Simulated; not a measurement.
Run report: Hf4N4O, single-point calculation

System: Hf4N4O (slab, 9 atoms in the cell).
Method: DFT, PBEsol, plane waves, PAW, no spin polarisation.

The structure derives from an entry of the Crystallography Open Database.

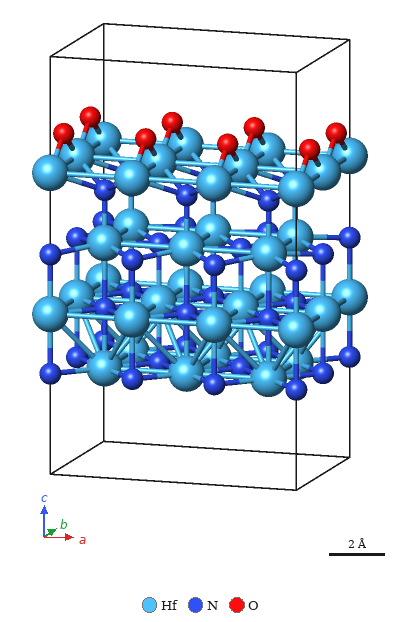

Fig. 1: The structure as given in the input (ball-and-stick view of the 3 × 2 repeat of the cell, with the vacuum cut short, seen slightly off an axis). An atom can appear more than once, as a periodic image.

**Summary**

- outcome: converged
- electrons treated: 130
- free energy: −64479.9576 eV
- Fermi energy: 5.434 eV
- gap on the k-point mesh: none (metallic)
- largest force (length of the vector): 1.452 eV/Å
- hardware: 2 threads of Arm Neoverse V1, 24 GiB of memory available, shared host
- wall time: 25 s (CPU time 49 s)
- peak memory: 0.64 GiB

Settings chosen away from the usual ones: kpoints.mp_grid.grid set to [7, 7, 1] (from [9, 9, 1]). These settings are looser than, or depart from, a standard set-up, so the numbers are not reference values for this system. Spin–orbit coupling is left out, which matters for Hf.

**Input file**
```yaml
crystal:
  lattice:
    - [3.1830776025, 0.0, 0.0]
    - [0.0, 3.1830776025, 0.0]
    - [0.0, 0.0, 25.7523272733]
  atoms:
    - { symbol: Hf, position: [0.5, 0.5, 0.330067256] }
    - { symbol: "N", position: [0.0, 0.0, 0.330067256] }
    - { symbol: Hf, position: [0.0, 0.0, 0.4174681241] }
    - { symbol: "N", position: [0.5, 0.5, 0.4174681241] }
    - { symbol: Hf, position: [0.5, 0.5, 0.5133996118] }
    - { symbol: "N", position: [0.0, 0.0, 0.5044888454] }
    - { symbol: Hf, position: [0.0, 0.0, 0.6241799272] }
    - { symbol: "N", position: [0.5, 0.5, 0.5906473522] }
    - { symbol: O, position: [0.0, 0.5, 0.6696215455] }
basis:
  ecutwfc: 420
kpoints:
  mp_grid: { grid: [7, 7, 1] }
hamiltonian:
  xc: pbesol
scf:
  occupations: { method: gaussian, width: 0.1 }
output:
  forces: true
  eigenvalues: true
efield:
  axis: 3
  dipole_correction: true
  ramp_width: 0.04
```

Run as:
```bash
dft run input.yaml --threads 2 --pin off --max-ram 5120MiB --backend cpu --events-out ev --progress --plain --runs-dir out
```

**Log**
```
Engine: dft, aarch64-unknown-linux-gnu
Pseudopotentials: kind: paw
Pseudopotential: Hf, paw, valence charge 26, recommended cutoff 420 eV (normal), Hf.paw
Pseudopotential: N, paw, valence charge 5, recommended cutoff 420 eV (normal), N.paw
Pseudopotential: O, paw, valence charge 6, recommended cutoff 420 eV (normal), O.paw
Functional definition: PBEsol
  exchange = pbesol_x
  correlation = pbesol_c
Crystal: 9 atoms, lattice volume = 260.922 Å³
Basis set: ecut = 420 eV, 5135 PW (Γ), exchange–correlation on 48×48×360 points (8 copies of the dense FFT grid, shifted against one another)
Bands: 78, of which v1, the nominal top of the filled ones, is band 65 counted from 1 (64 counted from 0)
Symmetry: 4 space group operations
Space group: Pmm2 (ITA 25), of the structure as read, at distance tolerance 6.4e-5 Å
k-points: 16 of 49
Non-local potential: Hf, projectors of the file, l = 0: 3, l = 1: 2, l = 2: 2, l = 3: 3
Non-local potential: N, projectors of the file, l = 0: 2, l = 1: 2, l = 2: 1
Non-local potential: O, projectors of the file, l = 0: 2, l = 1: 2, l = 2: 1
PAW form: soft (Blöchl's): semilocal exchange-correlation on the pseudo side does not see the compensation charge
PAW frozen core: Hf, regenerated for the run's functional, and the local potential with it (the file was generated under x = pbe(κ = 0.804, μ = 0.2195149727645171), c = pbe(β = 0.06672455060314922))
PAW frozen core: N, regenerated for the run's functional, and the local potential with it (the file was generated under x = pbe(κ = 0.804, μ = 0.2195149727645171), c = pbe(β = 0.06672455060314922))
PAW frozen core: O, regenerated for the run's functional, and the local potential with it (the file was generated under x = pbe(κ = 0.804, μ = 0.2195149727645171), c = pbe(β = 0.06672455060314922))
PAW one-centre angular grid: Hf, 590 points (default); XC on 64 Gauss nodes
PAW one-centre angular grid: N, 110 points (default); XC on 64 Gauss nodes
PAW one-centre angular grid: O, 110 points (default); XC on 64 Gauss nodes
Initial density: superposition of atomic densities (neutral atoms: chi_scale 0, normalization atom), corrected by the library's trained network
Initial wavefunctions: pseudopotential atomic-orbital guess
Functional: x = pbesol(κ = 0.804, μ = 0.12345679012345678), c = pbesol(β = 0.046)
SCF iter   1: F=—  HF=-64480.064568 eV  |F-HF|=—  |Δ(HF+E_count)|=         —  Δρ=9.21e-3  dr2=9.20e-1  ethr=1.77e-3  p=-0.181 e·Å  D=-1.26e-1 V/Å  ΔV_dip=3.24 eV  dr2_dipole=4.23e-1  V_vac-E_F(+/−)=6.43/3.20 eV  ⟨swp⟩=7.1  Hψ=5039  notcnv=0  defer=7
efield: sawtooth ramp at fractional position 0.9798 (placed from the atoms, in the widest stretch of the axis that holds none; the zero of the levels goes with the place), width 0.0400; the density the first Hamiltonian is built on has a dipole p = -0.181 e·Å; the dipole correction subtracts the counter field D = -1.26e-1 V/Å, which shifts the + side's vacuum level by +3.24 eV against the − side's; the planar-averaged density in the ramp window peaks in size at 3.2e-5 e/Å³
preconditioner: auto → LDOS  [metal: Δε(μ)=0.036 eV  Ē_g=17.213 eV  σ=0.100 eV  W_gap=0.20  n_scr=62 (ndim 8)  ℏωp=25.4 eV  f_vac=0.560  D(μ)=4.49/eV (n_scr^D=14)  β→1.0]
SCF iter   2: F=—  HF=-64480.083685 eV  |F-HF|=—  |Δ(HF+E_count)|=   1.91e-2  Δρ=1.39e-2  dr2=6.59e-1  ethr=7.08e-4  p=-0.268 e·Å  D=-1.86e-1 V/Å  ΔV_dip=4.78 eV  dr2_dipole=5.02e-2  V_vac-E_F(+/−)=7.29/2.51 eV  ⟨swp⟩=2.7  Hψ=2345  notcnv=0  defer=114
SCF iter   3: F=—  HF=-64479.971337 eV  |F-HF|=—  |Δ(HF+E_count)|=   1.12e-1  Δρ=3.08e-3  dr2=1.95e-1  ethr=5.07e-4  p=-0.259 e·Å  D=-1.79e-1 V/Å  ΔV_dip=4.62 eV  dr2_dipole=4.51e-2  V_vac-E_F(+/−)=7.24/2.63 eV  ⟨swp⟩=2.1  Hψ=2029  notcnv=0  defer=114
SCF iter   4: F=—  HF=-64479.968353 eV  |F-HF|=—  |Δ(HF+E_count)|=   2.98e-3  Δρ=3.37e-3  dr2=9.36e-2  ethr=1.50e-4  p=-0.247 e·Å  D=-1.71e-1 V/Å  ΔV_dip=4.40 eV  dr2_dipole=4.76e-2  V_vac-E_F(+/−)=6.90/2.50 eV  ⟨swp⟩=2.9  Hψ=2265  notcnv=0  defer=105
SCF iter   5: F=—  HF=-64479.958243 eV  |F-HF|=—  |Δ(HF+E_count)|=   1.01e-2  Δρ=8.77e-4  dr2=1.19e-2  ethr=7.20e-5  p=-0.273 e·Å  D=-1.89e-1 V/Å  ΔV_dip=4.87 eV  dr2_dipole=1.28e-3  V_vac-E_F(+/−)=7.23/2.36 eV  ⟨swp⟩=2.1  Hψ=1976  notcnv=0  defer=109
SCF iter   6: F=—  HF=-64479.957719 eV  |F-HF|=—  |Δ(HF+E_count)|=   5.23e-4  Δρ=3.67e-4  dr2=2.75e-3  ethr=9.15e-6  p=-0.272 e·Å  D=-1.89e-1 V/Å  ΔV_dip=4.86 eV  dr2_dipole=5.87e-4  V_vac-E_F(+/−)=7.19/2.34 eV  ⟨swp⟩=1.9  Hψ=1495  notcnv=0  defer=109
SCF iter   7: F=—  HF=-64479.957586 eV  |F-HF|=—  |Δ(HF+E_count)|=   1.33e-4  Δρ=1.54e-4  dr2=2.86e-4  ethr=2.11e-6  p=-0.274 e·Å  D=-1.90e-1 V/Å  ΔV_dip=4.89 eV  dr2_dipole=6.68e-8  V_vac-E_F(+/−)=7.22/2.32 eV  ⟨swp⟩=2.1  Hψ=1750  notcnv=0  defer=109
SCF iter   8: F=—  HF=-64479.957589 eV  |F-HF|=—  |Δ(HF+E_count)|=   3.22e-6  Δρ=6.35e-5  dr2=6.99e-5  ethr=2.20e-7  p=-0.274 e·Å  D=-1.90e-1 V/Å  ΔV_dip=4.89 eV  dr2_dipole=3.79e-6  V_vac-E_F(+/−)=7.22/2.33 eV  ⟨swp⟩=2.2  Hψ=1620  notcnv=0  defer=109
SCF iter   9: F=—  HF=-64479.957641 eV  |F-HF|=—  |Δ(HF+E_count)|=   5.20e-5  Δρ=3.18e-5  dr2=1.58e-5  ethr=5.37e-8  p=-0.273 e·Å  D=-1.89e-1 V/Å  ΔV_dip=4.87 eV  dr2_dipole=1.30e-8  V_vac-E_F(+/−)=7.21/2.34 eV  ⟨swp⟩=2.1  Hψ=1410  notcnv=0  defer=109
SCF iter  10: F=—  HF=-64479.957644 eV  |F-HF|=—  |Δ(HF+E_count)|=   2.70e-6  Δρ=1.48e-5  dr2=1.70e-6  ethr=1.21e-8  p=-0.272 e·Å  D=-1.89e-1 V/Å  ΔV_dip=4.86 eV  dr2_dipole=1.42e-8  V_vac-E_F(+/−)=7.22/2.35 eV  ⟨swp⟩=2.2  Hψ=1822  notcnv=0  defer=109
SCF iter  11: F=—  HF=-64479.957645 eV  |F-HF|=—  |Δ(HF+E_count)|=   4.92e-7  Δρ=1.01e-5  dr2=5.67e-7  ethr=1.31e-9  p=-0.272 e·Å  D=-1.89e-1 V/Å  ΔV_dip=4.86 eV  dr2_dipole=1.62e-8  V_vac-E_F(+/−)=7.22/2.36 eV  ⟨swp⟩=2.4  Hψ=2107  notcnv=0  defer=109
SCF iter  12: F=—  HF=-64479.957645 eV  |F-HF|=—  |Δ(HF+E_count)|=   4.47e-8  Δρ=6.43e-6  dr2=1.58e-7  ethr=4.36e-10  p=-0.272 e·Å  D=-1.89e-1 V/Å  ΔV_dip=4.86 eV  dr2_dipole=2.79e-9  V_vac-E_F(+/−)=7.22/2.36 eV  ⟨swp⟩=2.9  Hψ=2193  notcnv=0  defer=109
SCF iter  13: F=-64479.957645 eV  HF=-64479.957645 eV  |F-HF|=2.17e-8  |Δ(HF+E_count)|=   4.28e-8  Δρ=3.67e-6  dr2=4.44e-8  ethr=7.69e-11  p=-0.272 e·Å  D=-1.89e-1 V/Å  ΔV_dip=4.86 eV  dr2_dipole=9.42e-10  V_vac-E_F(+/−)=7.22/2.36 eV  ⟨swp⟩=15.4  Hψ=6823  notcnv=0
SCF 1 converged in 13 iterations: F = -64479.957645 eV  dr2 = 4.44e-8
  greatest PAW one-centre occupation: 0.999 electrons in one spin orbital (limit 2), on the Hf atom at site 6 (counted from 0), in its partial waves of l = 3
```

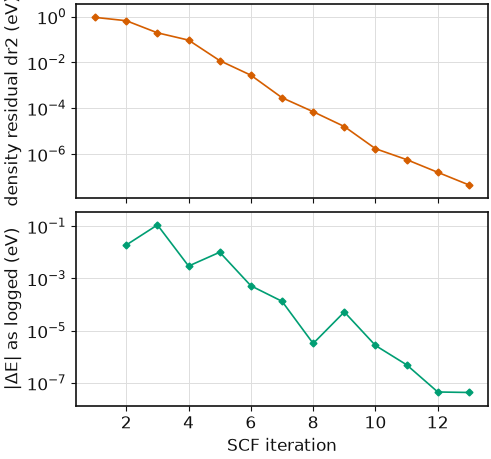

Fig. 2: Convergence of the self-consistent field: density residual dr2 and size of the energy change against the SCF iteration. The residual falls at every step.

```
SCF converged after 13 iterations
Free energy (F): -64479.957645 eV
Harris-Foulkes:  -64479.957645 eV  (|F-HF|=2.17e-8)
Internal energy: -64479.932420 eV  (E = F + TS)
E sigma→0 (E₀):  -64479.945032 eV
Entropy (-TS):   -0.025225 eV (-2.803 meV/atom)
Fermi energy:    5.433644 eV
Dipole field:    D = -0.188696 V/Å  (p = -0.272090 e·Å, saw-weighted, corrected)
Work function:   Φ+ = 7.2175 eV   Φ− = 2.3582 eV
Levels:          The Fermi level and band energies are counted from a zero that moves with the ramp; work functions are not
--- Per-component energies (eV) ---
  E_band       = -1512.201654
  E_kinetic    = 2382.184345
  E_local      = -257928.042598  (includes V_loc(G=0)·N_el)
  E_nonlocal   = -4721.882315
  E_hartree    = 127328.247850
  E_xc         = -1500.685054
  E_vxc        = -1460.367613  (∫ρ·V_xc dr)
  E_paw        = -27868.332900  (= ΣΔE_a)
  E_vpaw       = 5572.639169  (= ΣTr[D̂ρ^β])
  E_aug_tail   = 0.002797  (compensation charges beyond the density's cutoff)
  E_efield     = 0.025671  (sawtooth field / dipole correction)
  E_vefield    = -13.242419  (∫n·V_field dr)
  E_ewald      = 97823.397735
  E_core_change = 5.152050  (= ΣΔE_core)
  E_smearing   = -0.025225  (= −TS)
  E_closure    = 0.000000  (closes the sum)
  Σ components = -64479.957645   (vs F -64479.957645, Δ=0.00e0)
--- Forces (eV/Å), atoms counted from 1 ---
  atom   1  Hf     0.00000000     0.00000000     1.45190288
  atom   2  N      0.00000000     0.00000000    -1.02821061
  atom   3  Hf     0.00000000     0.00000000    -0.09626721
  atom   4  N      0.00000000     0.00000000    -0.38909074
  atom   5  Hf     0.00000000     0.00000000     0.07851330
  atom   6  N      0.00000000     0.00000000    -0.00607571
  atom   7  Hf     0.00000000     0.00000000    -0.00793007
  atom   8  N      0.00000000     0.00000000    -0.00638095
  atom   9  O      0.00000000     0.00000000     0.00370749
  max |Σ_I F_I| component: 1.68e-4 eV/Å
--- Band table (eV; the first three rows and the last of 16) ---
  k-point 0: bands = ["-57.4423", "-57.1116", "-56.7593", "-56.5090", "-26.4530", "-25.9490", "-25.9467", "-25.9346", "-25.6950", "-25.6931", "-25.5906", "-25.3583", "-25.3452", "-25.3215", "-25.1178", "-24.8722", "-11.8815", "-11.3174", "-10.4539", "-10.1426", "-8.4207", "-7.4262", "-7.4014", "-7.4008", "-7.3759", "-7.3454", "-7.3260", "-7.3255", "-7.0657", "-7.0656", "-7.0314", "-7.0195", "-7.0018", "-6.9920", "-6.9910", "-6.6922", "-6.6907", "-6.6795", "-6.6453", "-6.6394", "-6.6274", "-6.6262", "-6.4792", "-6.4691", "-6.4263", "-6.3788", "-6.3740", "-6.3167", "-6.2442", "-0.5206", "0.0929", "0.7570", "1.5485", "1.8582", "1.9940", "1.9977", "2.2591", "2.4178", "2.4198", "2.4266", "2.9851", "3.0003", "3.2775", "3.5336", "3.6424", "3.7534", "4.4877", "5.3990", "6.7537", "6.7542", "6.8362", "7.8097", "7.9285", "8.1216", "8.5830", "8.8423", "9.0551", "9.0597"]
  k-point 1: bands = ["-57.4381", "-57.1077", "-56.7554", "-56.5047", "-26.4434", "-26.0983", "-25.9292", "-25.8884", "-25.7993", "-25.6836", "-25.5756", "-25.4417", "-25.3468", "-25.3098", "-25.1090", "-24.9981", "-11.7053", "-11.0366", "-10.2214", "-9.9088", "-8.3848", "-7.4219", "-7.3965", "-7.3905", "-7.3723", "-7.3472", "-7.3297", "-7.3181", "-7.0561", "-7.0535", "-7.0283", "-7.0120", "-7.0038", "-6.9972", "-6.9908", "-6.6819", "-6.6816", "-6.6756", "-6.6470", "-6.6453", "-6.6258", "-6.6213", "-6.4808", "-6.4686", "-6.4205", "-6.3831", "-6.3663", "-6.3276", "-6.2525", "-0.6596", "-0.1766", "0.7528", "0.8983", "1.1327", "1.3849", "1.4675", "1.5996", "1.7764", "1.9984", "2.2676", "2.3459", "3.0542", "3.3705", "3.7120", "3.7846", "4.6785", "5.3858", "5.5664", "6.6056", "6.7780", "7.2076", "8.0862", "8.7578", "8.7953", "8.9346", "9.2204", "9.2234", "9.6559"]
  k-point 2: bands = ["-57.4287", "-57.0990", "-56.7466", "-56.4949", "-26.4468", "-26.3269", "-26.0006", "-25.8888", "-25.8865", "-25.6628", "-25.6328", "-25.5557", "-25.3637", "-25.2833", "-25.2263", "-25.0890", "-11.3886", "-10.3490", "-9.6919", "-9.3461", "-8.2281", "-7.4108", "-7.3889", "-7.3810", "-7.3630", "-7.3510", "-7.2971", "-7.2964", "-7.0342", "-7.0244", "-7.0226", "-7.0081", "-6.9932", "-6.9897", "-6.9814", "-6.6723", "-6.6680", "-6.6592", "-6.6485", "-6.6264", "-6.6242", "-6.6002", "-6.4871", "-6.4675", "-6.4002", "-6.3926", "-6.3482", "-6.3469", "-6.2805", "-1.4606", "-1.3069", "-0.2916", "-0.0968", "0.3134", "0.3203", "0.6607", "0.7375", "1.1792", "1.3983", "1.7832", "2.3840", "2.4463", "3.5777", "4.1451", "5.6449", "5.8344", "6.5718", "6.9947", "7.0977", "7.1952", "7.3356", "8.6892", "8.8950", "8.9340", "9.0222", "9.5969", "9.6903", "9.9998"]
  k-point 15: bands = ["-57.4014", "-57.0717", "-56.7197", "-56.4685", "-26.3818", "-26.3644", "-26.2822", "-26.0669", "-26.0629", "-25.8562", "-25.7202", "-25.6958", "-25.5365", "-25.4598", "-25.4436", "-25.2242", "-11.0741", "-10.4227", "-10.0099", "-9.4973", "-8.0992", "-7.4162", "-7.4126", "-7.3870", "-7.3742", "-7.3388", "-7.3039", "-7.2937", "-7.0388", "-7.0326", "-7.0316", "-7.0170", "-7.0049", "-6.9935", "-6.9658", "-6.6786", "-6.6689", "-6.6644", "-6.6491", "-6.6433", "-6.6321", "-6.5743", "-6.4959", "-6.4733", "-6.3693", "-6.3611", "-6.3534", "-6.3329", "-6.3091", "-0.2855", "-0.2372", "0.1677", "0.3472", "0.5402", "0.7949", "0.8907", "1.0676", "1.3662", "1.4881", "1.8822", "2.2105", "2.4623", "3.5557", "4.2010", "4.3233", "4.4264", "6.9217", "6.9759", "7.8099", "8.2981", "9.0148", "9.0406", "9.4844", "10.6329", "10.6680", "10.8623", "11.2588", "11.4305"]
```
